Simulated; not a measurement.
**LiPt(100) (P-6m2 bulk, 10 atomic planes (those closer than 0.6 Å count as one), 11 Å, Li-terminated): images, spectra and barriers**

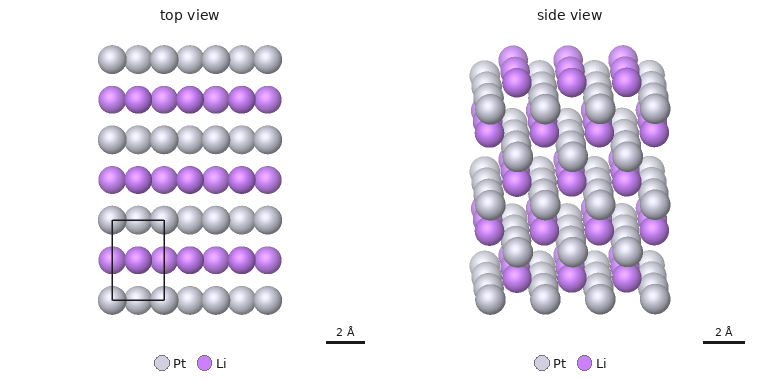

The relaxed structure from above and from the side.

Theory: DFT PBE, scalar-relativistic, plane waves, PAW. Cutoff 420 eV, 18 × 12 k-points, Gaussian smearing 0.1 eV, dipole correction. The slab is a cut without reconstruction beyond its cell, at the source's lattice constants, with its lower half held fixed and the rest relaxed. No spin polarisation. Spin–orbit coupling is left out; with Pt it can shift levels and gaps. The run couldn't confirm all of its levels under its output density. The run warns that the functional's potential is rough in the thin density of the vacuum, where the tip is; weak contrasts and barriers may feel it.

Images follow the Tersoff–Hamann model: the current is the local density of the sample's states between the Fermi level and the bias, at the tip's centre. Bias windows are sharp sums over the levels of the k mesh.

```cif
data_structure
_symmetry_space_group_name_H-M 'P 1'
_symmetry_Int_Tables_number 1
_cell_length_a 2.7280
_cell_length_b 4.2260
_cell_length_c 28.2376
_cell_angle_alpha 90.000
_cell_angle_beta 90.000
_cell_angle_gamma 90.000
_cell_volume 325.54
loop_
_atom_site_label
_atom_site_type_symbol
_atom_site_fract_x
_atom_site_fract_y
_atom_site_fract_z
_atom_site_occupancy
Pt1 Pt 0.00000 0.00000 0.31872 1
Li1 Li 0.50000 0.50000 0.34661 1
Pt2 Pt 0.50000 0.00000 0.40239 1
Li2 Li 0.00000 0.50000 0.43028 1
Pt3 Pt 0.00000 0.00000 0.48606 1
Li3 Li 0.50000 0.50000 0.51698 1
Pt4 Pt 0.50000 0.00000 0.57151 1
Li4 Li 0.00000 0.50000 0.60424 1
Pt5 Pt 0.00000 0.00000 0.65624 1
Li5 Li 0.50000 0.50000 0.69320 1
```

The last single point, restarted from the relaxation's density, took 3.5 min on 1 thread of Arm Neoverse V2, on a shared host, peak memory 1.1 GiB.

## 1. One image

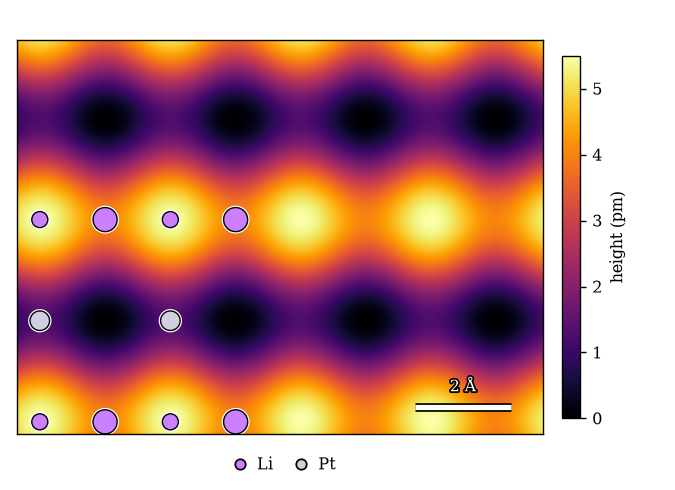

Constant-current image at a set point of 3.5 × 10⁻⁴ e/Å³ of this surface, sample bias +1.50 V. The atoms seen from above are drawn over one corner (deeper ones smaller).

**What lies under the maxima and minima of this image?**

The brightest spots lie over the sites above the Li atoms 2.5 Å below the top plane; the darkest points are over bridge points of the top Li atoms (with a hidden Pt atom 3.4 Å below the top plane). The corrugation is 5 pm at a mean tip height of 3.5 Å. So weak a contrast (5 pm) depends on the k-mesh and on the tip.

## 2. Approach curves

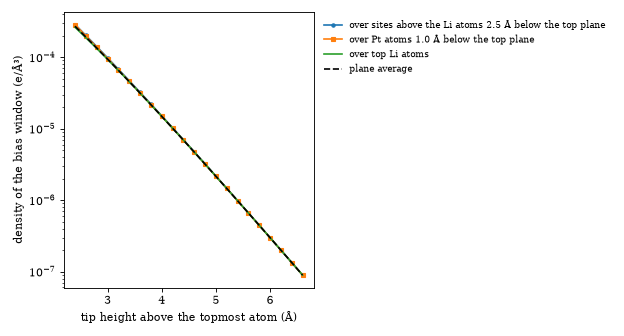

Approach curves over this surface at a sample bias of −0.25 V.

**Estimate the decay constant and the apparent barrier, and compare with the vacuum level, which the run puts 3.43 eV above zero bias.**

Near 4 Å the plane average falls as exp(−1.89 z/Å), a factor of 6.6 per ångström, which gives an apparent barrier of 3.4 eV (0.952 eV Å² times the slope squared). The curve is still bending at 4 Å, since the potential hasn't yet risen to the vacuum level: further out the slope reaches 2.00 per Å, an apparent barrier of 3.8 eV. That far value is above 3.43 eV.

## 3. Bias series

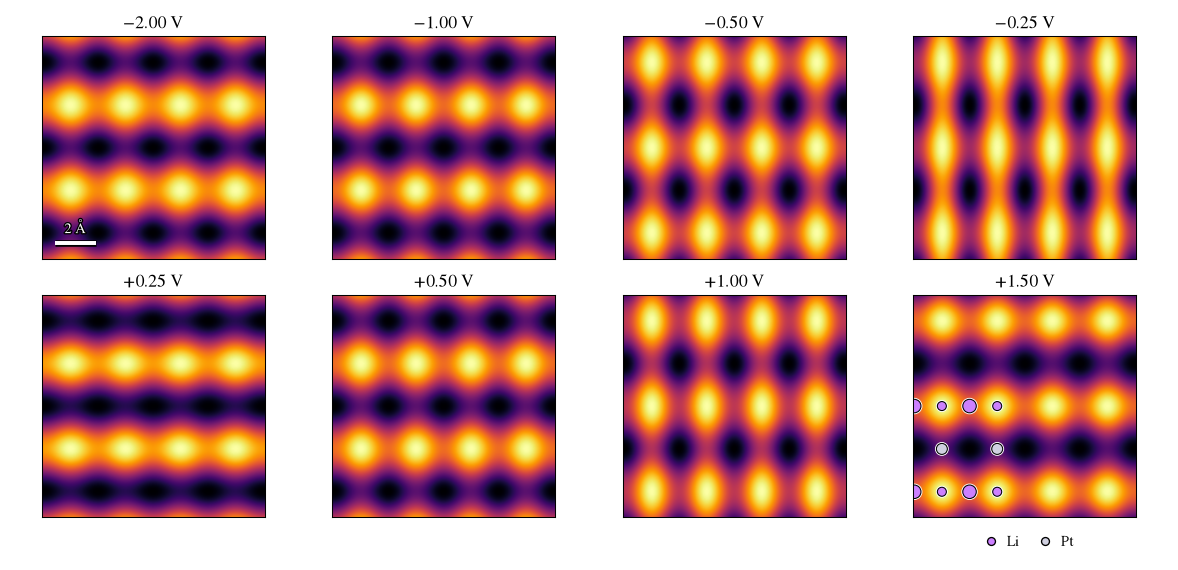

Constant-height images of this surface at 8 sample biases, each on its own colour scale; the last has the atoms seen from above drawn over one corner (deeper ones smaller).

**How do the images change with bias?**

| bias | height (Å) | bright/dark | brightest over |
| --- | --- | --- | --- |
| −2.00 V | 3.0 | 1.1 | Pt atoms 1.0 Å below the top plane |
| −1.00 V | 3.0 | 1.1 | Pt atoms 1.0 Å below the top plane |
| −0.50 V | 3.0 | 1.1 | sites above the Li atoms 2.5 Å below the top plane |
| −0.25 V | 3.0 | 1.1 | sites above the Li atoms 2.5 Å below the top plane |
| +0.25 V | 3.0 | 1.4 | Pt atoms 1.0 Å below the top plane |
| +0.50 V | 3.0 | 1.2 | Pt atoms 1.0 Å below the top plane |
| +1.00 V | 3.0 | 1.1 | sites above the Li atoms 2.5 Å below the top plane |
| +1.50 V | 3.0 | 1.1 | sites above the Li atoms 2.5 Å below the top plane |

The slab has states at the Fermi level, so this model gives a current down to small biases. Its work function (top face) is 3.43 eV.

The weakest contrasts here depend on the k mesh and on the tip.
